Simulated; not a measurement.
# The ZnS/CdS superlattice along [001]: levels across the interface, part 2 of 3

Wanted: how the levels line up in the ZnS/CdS superlattice along [001]. Spin–orbit coupling is left out of the bands unless a step names it.

DFT, LDA, plane-wave PAW, scalar-relativistic; PAW set soft_1.

So far: Set-up; Relaxing the atoms.

### Step 3. Layer-resolved bands, DOS and potential

The main run: states along the in-plane path, weighed by the side they lie on, with the projected DOS and the planar potential.

The input, input.yaml:

```yaml
crystal:
  lattice:
    - [3.9728794501, 0.0, 0.0]
    - [0.0, 3.9728794501, 0.0]
    - [0.0, 0.0, 21.6731927524]
  atoms:
    - { symbol: Zn, position: [0.0, 0.0, -0.0014464303] }
    - { symbol: S, position: [0.5, 0.0, 0.054864297] }
    - { symbol: Zn, position: [0.5, 0.5, 0.1111551753] }
    - { symbol: S, position: [0.0, 0.5, 0.1674633982] }
    - { symbol: Zn, position: [0.0, 0.0, 0.2237709091] }
    - { symbol: S, position: [0.5, 0.0, 0.2800583765] }
    - { symbol: Zn, position: [0.5, 0.5, 0.3363589442] }
    - { symbol: S, position: [0.0, 0.5, 0.3922695907] }
    - { symbol: Cd, position: [0.0, 0.0, 0.4612549803] }
    - { symbol: S, position: [0.5, 0.0, 0.5299864057] }
    - { symbol: Cd, position: [0.5, 0.5, 0.598717212] }
    - { symbol: S, position: [0.0, 0.5, 0.6674533504] }
    - { symbol: Cd, position: [0.0, 0.0, 0.7361858063] }
    - { symbol: S, position: [0.5, 0.0, 0.804921998] }
    - { symbol: Cd, position: [0.5, 0.5, 0.87365296] }
    - { symbol: S, position: [0.0, 0.5, 0.9426424511] }
kpoints:
  mp_grid: { grid: [6, 6, 2] }
scf:
  occupations: { method: fermi_dirac, width: 0.02 }
  n_extra_bands: 18
hamiltonian:
  xc: lda
  pseudopotentials: { kind: paw, paw: { folder: soft_1 }, xc_functional: pbe }
output:
  forces: true
  stress: true
  write_potential: true
  volumetric_format: []
  dos:
    projected: true
    de: 0.05
    e_range: [-30, 12]
    nscf_kmesh: { grid: [10, 10, 2] }
    method: { smearing: { sigma: 0.1, scheme: gaussian } }
  eigenstates:
    kpoints:
      - [0.5, 0.5, 0.0]
      - [0.46428571, 0.46428571, 0.0]
      - [0.42857143, 0.42857143, 0.0]
      - [0.39285714, 0.39285714, 0.0]
      - [0.35714286, 0.35714286, 0.0]
      - [0.32142857, 0.32142857, 0.0]
      # [... 26 more points ...]
      - [0.5, 0.4, 0.0]
      - [0.5, 0.45, 0.0]
    e_range: [-8.0, 6.0]
    unfold:
      supercell_matrix: [[1, 0, 0], [0, 1, 0], [0, 0, 1]]
      layers: { axis: 3, edges: [0.11247, 0.28996, 0.60245, 0.78996] }
```

On the command line:

```sh
> dft run input.yaml --threads 4 --pin off --max-ram 11264MiB --backend cpu --events-out ev --progress --plain --runs-dir out
```

Numbers of over 12 decimals in the logs are rounded to 6 here.

The log of the run:

```text
Warning: the atoms were moved onto the symmetric positions of the space group found under crystal.symmetry.tolerance 1.0e-5 (fractional; no operation is sought that the atoms, as they stand in a round, miss by more than twice it, and no atom is moved by as much as it), and the run uses the moved positions. Before a round's move an operation carried an atom to 2.84e-4 Å from where it should land, the largest such dist [...]
[...]
Crystal: 16 atoms, lattice volume = 342.085 Å³
Basis set: ecut = 420 eV, 6713 PW (Γ)
Bands: 106, of which v1, the nominal top of the filled ones, is band 88 counted from 1 (87 counted from 0)
Symmetry: 8 space group operations
[...]
k-points: 20 of 72
[...]
SCF iter   1: F=—  HF=-52424.956241 eV  |F-HF|=—  |Δ(HF+E_count)|=         —  Δρ=2.89e-2  dr2=2.33e0  ethr=3.10e-3  ⟨swp⟩=6.8  Hψ=8984  notcnv=0  defer=59
[...]
SCF iter  10: F=-52424.233113 eV  HF=-52424.233113 eV  |F-HF|=2.41e-9  |Δ(HF+E_count)|=   1.13e-7  Δρ=4.18e-6  dr2=4.76e-8  ethr=5.68e-11  ⟨swp⟩=17.8  Hψ=18873  notcnv=0
SCF 1 converged in 10 iterations: F = -52424.233113 eV  dr2 = 4.76e-8
[...]
NSCF: frozen V_eff on 42 k-points
[...]
SCF converged after 10 iterations
Free energy (F): -52424.233113 eV
[...]
Internal energy: -52424.233113 eV  (E = F + TS)
E sigma→0 (E₀):  -52424.233113 eV
Fermi energy:    7.362168 eV
[...]
--- Forces (eV/Å), atoms counted from 1 ---
  atom   1  Zn     0.00000000     0.00000000    -0.00164040
  atom   2  S     -0.00000000     0.00000000     0.00243368
  atom   3  Zn     0.00000000     0.00000000    -0.00049805
  atom   4  S     -0.00000000    -0.00000000     0.00000000
  atom   5  Zn     0.00000000    -0.00000000     0.00049805
  atom   6  S     -0.00000000     0.00000000    -0.00243368
  atom   7  Zn     0.00000000    -0.00000000     0.00164040
  atom   8  S     -0.00000000     0.00000000    -0.00086666
  atom   9  Cd     0.00000000    -0.00000000     0.00126769
  atom  10  S     -0.00000000    -0.00000000    -0.00088154
  atom  11  Cd     0.00000000    -0.00000000     0.00033332
  atom  12  S     -0.00000000     0.00000000     0.00000000
  atom  13  Cd     0.00000000    -0.00000000    -0.00033332
  atom  14  S     -0.00000000    -0.00000000     0.00088154
  atom  15  Cd     0.00000000    -0.00000000    -0.00126769
  atom  16  S     -0.00000000     0.00000000     0.00086666
  max |Σ_I F_I| component: 5.73e-17 eV/Å
--- Stress (GPa, compression-positive) ---
       -1.562886       0.000000       0.000000
        0.000000      -1.562886       0.000000
        0.000000       0.000000      -0.002730
  P = ⅓ Tr σ = -1.0428 GPa (-10.428 kbar)
--- Band table (eV; the first three rows and the last of 20) ---
  k-point 0: bands = [... 84 lower, 6.2911, 6.6940, 6.6940, 6.7073, 8.0015, 9.2485, 9.3383, 9.6454, ... 14 higher]
  k-point 1: bands = [... 84 lower, 6.4722, 6.4722, 6.6475, 6.6475, 8.3056, 8.6776, 9.5941, 9.7061, ... 14 higher]
  k-point 2: bands = [... 84 lower, 6.2654, 6.4024, 6.5333, 6.6095, 8.9189, 9.4511, 9.7376, 9.9063, ... 14 higher]
  k-point 19: bands = [... 84 lower, 4.4690, 4.5003, 4.6695, 4.6695, 10.1109, 10.1174, 10.2579, 10.2795, ... 14 higher]
```

Wall time 53 s (4 threads of Intel Xeon 6975P-C (Granite Rapids), shared host); peak memory 1.7 GiB; 3.5 min of CPU time.

Numbers from this step:

```yaml
free_energy: -52424.2331 eV
symmetry_operations: 8
pressure: -1.043 GPa
gap_on_the_k_mesh: 1.294 eV
zero_of_energy: valence-band maximum
share_of_occupied_states_in_no_projected_shell: 0.0113 of the occupied states in the window
```

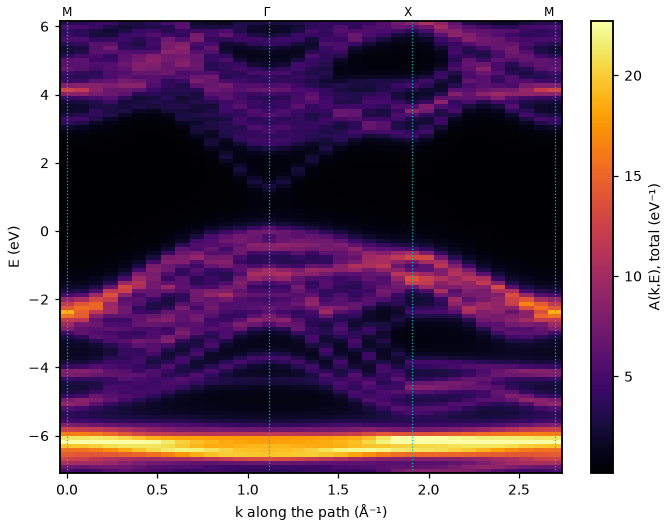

A(k,E), total over k along the path and E. Zero: valence-band maximum.

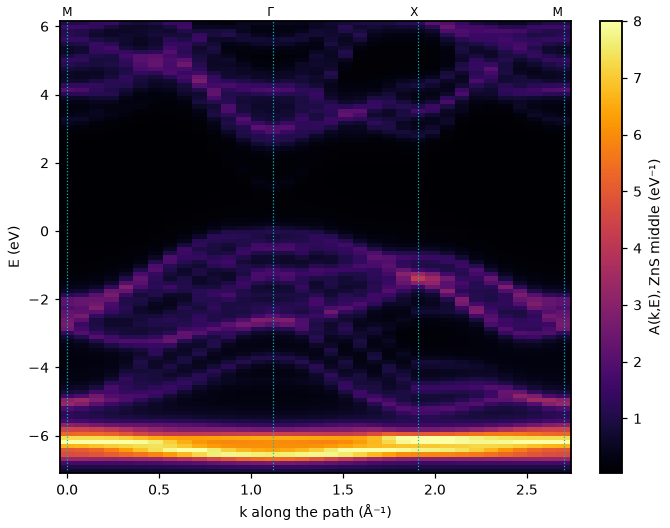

A(k,E), ZnS middle over k along the path and E. Zero: valence-band maximum.

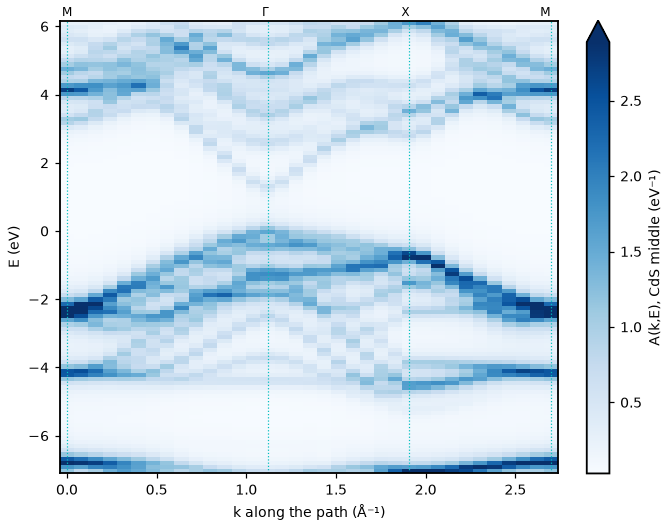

A(k,E), CdS middle over k along the path and E. Zero: valence-band maximum.

Peaks of A(k,E) at the labelled points: for each region the eleven nearest the zero at most, each over 6 % of that point's highest, and the highest may be left out; weight and spread sum the levels within three half widths or 0.3 eV, so near peaks share levels. Peaks of the spectral function, the first 40 of 90 rows:

```tsv
point	weight on	E (eV)	A (1/eV)	weight near the peak	rms spread of levels (eV)
M	total	-6.19	22.79	20	0.234
M	total	-5.05	9.492	4	0.027
M	total	-4.15	9.253	4	0.003
M	total	-2.39	18.8	14	0.196
M	total	3.23	4.734	2	0.002
M	total	4.13	12.88	6	0.029
M	total	4.75	6.472	4	0.119
M	total	4.95	6.29	4	0.119
M	total	5.63	5.158	4	0.185
M	total	5.99	5.142	4	0.185
M	ZnS middle	-6.19	8.3	7.379	0.251
M	ZnS middle	-5.03	3.603	1.575	0.021
M	ZnS middle	-2.69	2.677	2.176	0.185
M	ZnS middle	-2.07	2.269	1.711	0.184
M	ZnS middle	3.23	0.607	0.248	0.002
M	ZnS middle	4.15	1.944	0.9	0.028
M	ZnS middle	4.97	1.457	0.71	0.094
M	ZnS middle	5.63	1.392	1.17	0.186
M	ZnS middle	5.99	1.542	1.17	0.186
M	CdS middle	-6.77	3.044	1.442	0.039
M	CdS middle	-4.15	2.843	1.318	0.002
M	CdS middle	-2.39	4.525	2.643	0.121
M	CdS middle	3.23	1.118	0.483	0.002
M	CdS middle	4.13	2.71	1.25	0.023
M	CdS middle	4.75	1.444	0.724	0.103
M	CdS middle	5.63	0.61	0.376	0.181
M	CdS middle	5.99	0.413	0.376	0.181
Γ	total	-2.57	8.164	6	0.185
Γ	total	-2.23	6.66	8	0.312
Γ	total	-1.85	6.214	4	0.184
Γ	total	-1.23	10.55	6	0.095
Γ	total	-0.47	9.006	4	0.049
Γ	total	-0.03	7.582	5	0.2
Γ	total	1.29	2.521	1	0
Γ	total	2.59	4.881	4	0.196
Γ	total	2.97	5.413	6	0.338
Γ	total	3.41	5.667	4	0.251
Γ	total	3.69	4.125	5	0.319
Γ	ZnS middle	-6.09	6.625	4.789	0.183
Γ	ZnS middle	-3.73	1.025	0.423	0.019
```

The DOS has structure finer than the step of the table below, so its rows give means over 1 eV, whole bins alone (the curve runs from -14.9 to 5.89 eV). Peaks (eV: height): total -7.7: 59.6, -7.4: 65.8, -6.4: 59.1, -6.1: 70.4; S 3p -7.8: 4.33, -6.5: 4.91, -4.3: 7.21, -1.6: 14.7; Zn 3d -6.4: 53.7, -6.1: 68.1; Cd 4d -7.7: 54.8, -7.4: 64.0; S 3s -12.1: 30.4.

* holds the states left over by the projection beside any projected weight of its own, shared among the starred shells. The DOS by E, zero at the valence-band maximum; means over each step; 7 of 9 lines; values in states/eV/cell:

```tsv
E (eV)	total	S 3p	Zn 3d	Cd 4d	S 3s	Cd 5s	Zn 4s
-14	0	0	0	0	0	0	7.5e-6
-13	2.55	0.0187	0.0369	0.0247	1.82	0.172	0.467
-12	13.5	0.0420	0.362	0.690	11.3	0.596	0.434
-11	0	0	0	0	0	0	0
-10	0	0	0	0	0	0	0
-9	0	0	0	0	0	0	0
-8	22.3	1.38	0.0895	20.7	0.0395	0.0927	0.0254
-7	24.3	0.955	6.11	16.6	0.398	0.140	0.122
-6	33.3	1.30	31.1	0.282	0.258	0.0512	0.262
-5	4.91	2.99	0.506	0.0664	0.154	0.236	0.895
-4	7.47	4.48	0.472	0.274	0.382	1.32	0.432
-3	7.47	5.84	0.374	0.247	0.267	0.283	0.169
-2	13.9	12.0	0.437	0.465	0.174	0.176	0.123
-1	12.1	10.7	0.351	0.483	0.0647	0.0608	0.0405
0	2.07	1.86	0.0639	0.0950	0.00620	0.00446	0.00355
1	0.0115	7.3e-4	0	0	0.00372	0.00515	0.00172
2	0.305	0.0668	4.9e-4	0.00128	0.0671	0.129	0.0301
3	3.44	0.621	0.00487	0.00522	0.342	0.894	0.570
4	9.96	1.68	0.0144	0.0167	0.447	1.81	1.52
5	8.27	1.37	0.0107	0.0128	0.115	1.01	1.07
```

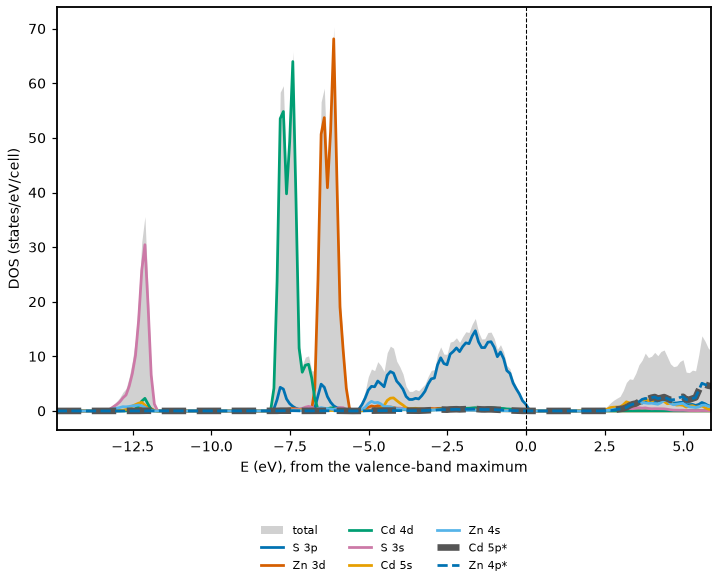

DOS, plotted against E.

This run's widths, added to any smearing of the DOS itself: Gaussian 0.1 eV, Lorentzian 0.05 eV plus 0.05 an eV of depth. Table of intensity by binding energy, zero at the valence-band maximum; values in % of the maximum within 13 eV:

```tsv
binding energy (eV)	21.2 eV	60 eV	1486.7 eV	5414.7 eV
0	11.5	0.874	0.941	0.844
2	86.6	5.18	5.79	5.91
4	35.4	3.76	5.31	9.95
6	39.3	28.7	37.9	19.9
8	41.4	48.1	48.2	48.2
10	1.43	1.63	1.99	2.83
12	-	6.07	15.8	43.8
14	-	0.509	1.07	2.69
```

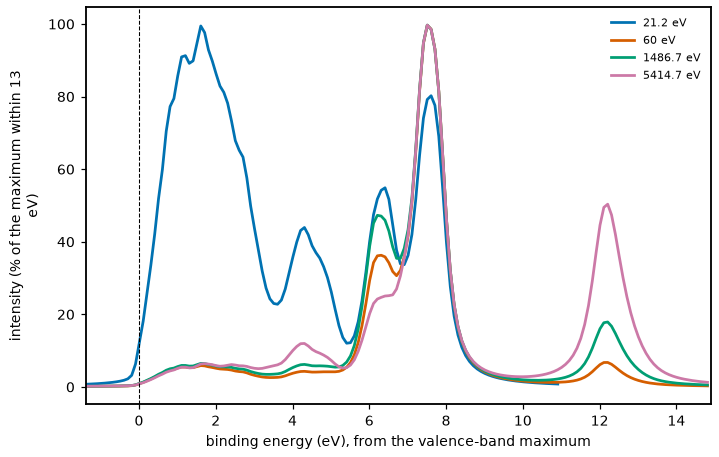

Intensity against binding energy.

Maxima picked by a test of local sharpness, so broad peaks and shoulders can be missing; peaks within 0.45 eV of a curve's cut are left out. Valence peaks, by row:

```tsv
photon energy (eV)	binding energy (eV)	height (% of the maximum within 13 eV)	main shell	its share (%)
21.2	7.586	80.39	Cd 4d	83.11
21.2	6.386	55.1	Zn 3d	58.15
21.2	4.286	44.12	S 3p	94.52
21.2	1.636	100	S 3p	97.58
21.2	1.186	91.76	S 3p	97.57
60	12.19	6.831	S 3s	62.37
60	7.536	100	Cd 4d	98.13
60	6.286	36.33	Zn 3d	79.55
60	1.636	5.936	S 3p	59.86
1487	12.19	18.05	S 3s	82.4
1487	7.536	100	Cd 4d	97.25
1487	6.236	47.42	Zn 3d	84.52
1487	4.286	6.238	S 3p	24.72
1487	1.636	6.549	S 3p	55.08
5415	12.19	50.67	S 3s	89.11
5415	7.536	100	Cd 4d	97.12
5415	4.286	12.09	Cd 5s	43.99
5415	2.436	6.194	S 3p	28.91
5415	1.686	6.461	S 3p	38.28
```

The planar mean, electrostatic potential oscillates, so the rows of the table below give means over windows of 1.52 Å about each position, cut where the curve ends. Its maxima inside the range that stand out by 2 % of the span (Å: eV): 0.7: -2.81, 1.7: -2.81, 3.2: -2.81, 4.2: -2.81, 5.5: -2.82, 6.6: -2.81, 9.2: -0.986, 10.7: -0.957, 12.3: -0.952, 13.7: -0.942, 15.2: -0.967, 16.6: -0.990, 18.2: -0.943, 19.7: -0.984. Its minima: 1.2: -3.02, 2.5: -4.63, 3.6: -3.02, 4.9: -4.61, 6.1: -3.02, 7.2: -4.60, 10.0: -2.69, 11.4: -2.46, 13.0: -2.67, 14.4: -2.47, 15.9: -2.64, 17.5: -2.47, 18.9: -2.69.

From the valence-band maximum. The planar mean, electrostatic potential by z; means over each step:

```tsv
z (Å)	planar mean, electrostatic potential (eV)
0.76	-3.20
2.28	-3.56
3.80	-2.95
5.32	-3.49
6.84	-3.50
8.36	-2.60
9.88	-1.84
11.40	-1.81
12.92	-1.81
14.44	-1.81
15.96	-1.81
17.48	-1.81
19.00	-1.83
20.52	-2.52
```

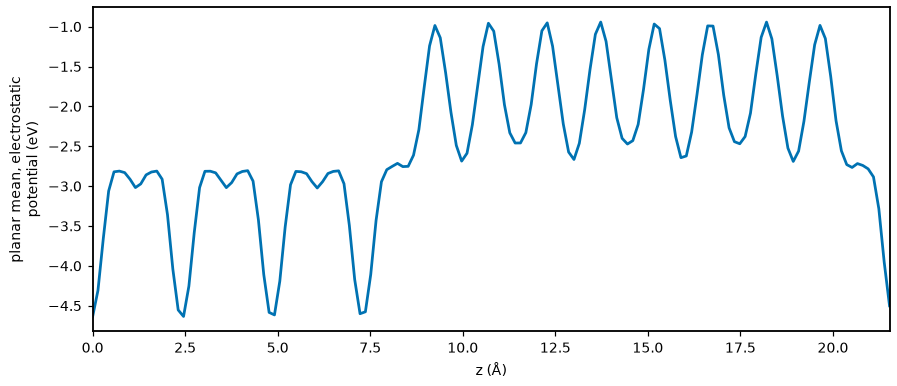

Planar mean, electrostatic potential against z.

The intensity has structure finer than the step of the table below, so its rows give means over 2 eV, whole bins alone (the curve runs from -14.9 to 1.39 eV). Peaks (eV: height): Zn L-alpha -6.2: 99.7; S K-beta -1.6: 100.0; S K-beta, E along x -1.6: 99.9; S K-beta, E along y -1.6: 99.9; S K-beta, E along z -1.6: 100.

Shapes are the site's partial DOS without matrix elements, which overweights lines from ligand s bands. The intensity by emission energy less the core level's binding energy, zero at the valence-band maximum; means over each step; values in % of the unpolarised maximum:

```tsv
emission energy less the core level's binding energy (eV)	Zn L-alpha	S K-beta	S K-beta, E along x	S K-beta, E along y	S K-beta, E along z	S L2,3
-12	1.49	0.880	0.879	0.879	0.882	52.0
-10	2.27	1.60	1.60	1.60	1.58	3.70
-8	12.8	8.65	8.65	8.65	8.64	2.07
-6	62.5	16.6	17.4	17.4	15.0	2.82
-4	8.64	40.6	40.7	40.7	40.3	3.42
-2	3.41	86.9	86.7	86.7	87.2	1.90
0	1.36	35.0	34.0	34.0	37.0	0.314
```

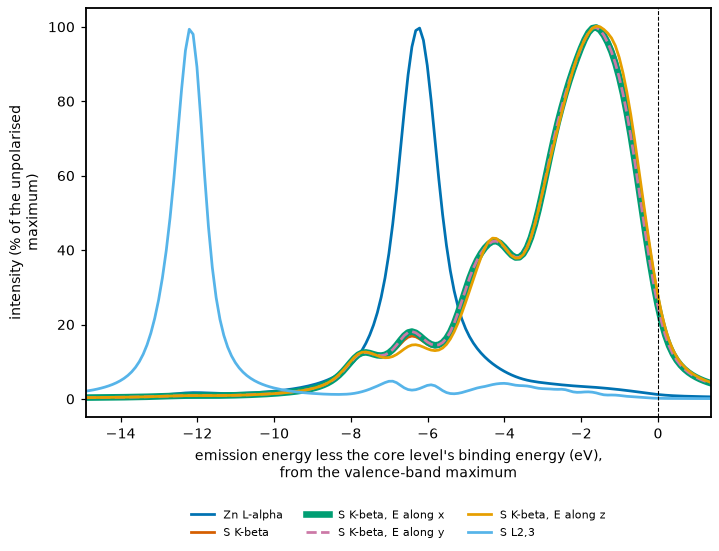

Intensity, plotted against emission energy less the core level's binding energy.

Window up to 5.9 eV. Shell moments, by row:

```tsv
element	shell	occupied states an atom	centre of occupied part (eV)	rms width of occupied part (eV)	centre up to the window's top (eV)	rms width up to the window's top (eV)
Zn	4s	0.7435	-7.018	3.808	-0.7716	6.234
Zn	3d	9.978	-6.139	1.037	-6.129	1.083
S	3s	1.853	-11.35	2.533	-10.4	4.413
S	3p	5.189	-2.673	1.873	-2.011	2.736
Cd	5s	0.7823	-6.183	3.716	-0.3545	5.682
Cd	5p*	0.2209	-2.599	1.989	4.031	2.513
Cd	4d	9.972	-7.384	1.293	-7.371	1.351
Zn	4p*	0.2042	-2.516	1.773	4.093	2.405
```

Shapes are the site's partial DOS without matrix elements, which overweights lines from ligand s bands. Emission peaks, by row:

```tsv
line	energy (eV)	height (%)
Zn L-alpha	-6.236	100
S K-beta	-7.636	12.57
S K-beta	-6.386	16.93
S K-beta	-4.236	42.74
S K-beta	-1.636	100
S K-beta, E along x	-7.636	12.53
S K-beta, E along x	-6.436	18.14
S K-beta, E along x	-4.236	42.47
S K-beta, E along x	-1.636	99.92
S K-beta, E along y	-7.636	12.53
S K-beta, E along y	-6.436	18.14
S K-beta, E along y	-4.236	42.47
S K-beta, E along y	-1.636	99.92
S K-beta, E along z	-7.636	12.65
S K-beta, E along z	-6.336	14.6
S K-beta, E along z	-4.286	43.32
S K-beta, E along z	-1.586	100.2
S L2,3	-12.19	100
```

Broadened DOS, unweighted empty DOS against E, zero at the valence-band maximum; read off at these points:

```tsv
E (eV)	broadened DOS, unweighted empty DOS (states/eV/cell)
0.50	4.5e-5
0.75	0.00104
1.00	0.00864
1.25	0.0304
1.50	0.0902
1.75	0.202
2.00	0.311
2.25	0.463
2.50	0.894
2.75	1.83
3.00	3.32
3.25	5.25
3.50	7.33
3.75	9.19
4.00	10.1
4.25	10.3
4.50	9.64
4.75	8.76
5.00	8.24
5.25	8.35
```

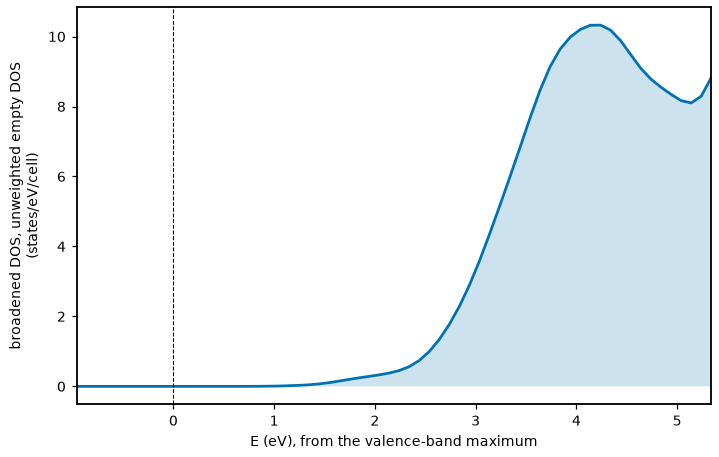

Broadened DOS, unweighted empty DOS against E.

Recipe: projected DOS times atomic cross section and asymmetry factor (linear light, 0° from the polarisation), occupied states only, Fermi edge at 77 K, a Lorentzian width of 0.05 eV growing by 0.05 eV per eV of binding energy, and a resolution of 0.1 eV. Curves are cut 10 eV under the photon energy, above any shell that the free atom's threshold puts out of reach, or at the lower edge of the window: 11 eV at 21.2 eV, 14.9 eV at 60 eV, 14.9 eV at 1486.7 eV and 14.9 eV at 5414.7 eV. A star in tables and legends marks shells that hold the states left over by the projection (1.1 % of the filled ones), a stand-in for orbitals that the files don't project on. Matrix elements of the solid and inelastic losses aren't modelled, nor non-dipole terms, which matter above 3 keV.

Share of each shell in the spectrum's area (%), by photon energy:

```tsv
shell	21.2 eV	60 eV	1486.7 eV	5414.7 eV
Zn 4s	0.1	0.2	0.9	3.7
Zn 3d	8.9	19.1	22.2	7.4
S 3s	0.0	3.7	11.0	29.1
S 3p	71.8	6.6	5.7	3.4
Cd 5s	0.0	0.1	0.9	4.5
Cd 4d	18.9	70.3	59.3	51.5
```

Regions along c: ZnS middle from 2.4 to 6.3 Å, CdS middle from 13.1 to 17.1 Å.

The largest force component on a free atom is 0.002 eV/Å, so the atoms are at rest for these settings too.

[end of part 2 of 3]

[Logs are printed without paths, hosts, clocks, repeated set-up lines and the standing remarks that a program may print on its own settings, such as how far it seeks lower states.]

[Hosts, paths, dates, database ids (printed as entryN), source tags and the programs' standing remarks are cut or masked in the printed files.]

[Maps of the electrostatic potential energy from the program leave out the sawtooth potential of an applied field or a dipole correction, so their vacuum need not be flat; work functions include it.]
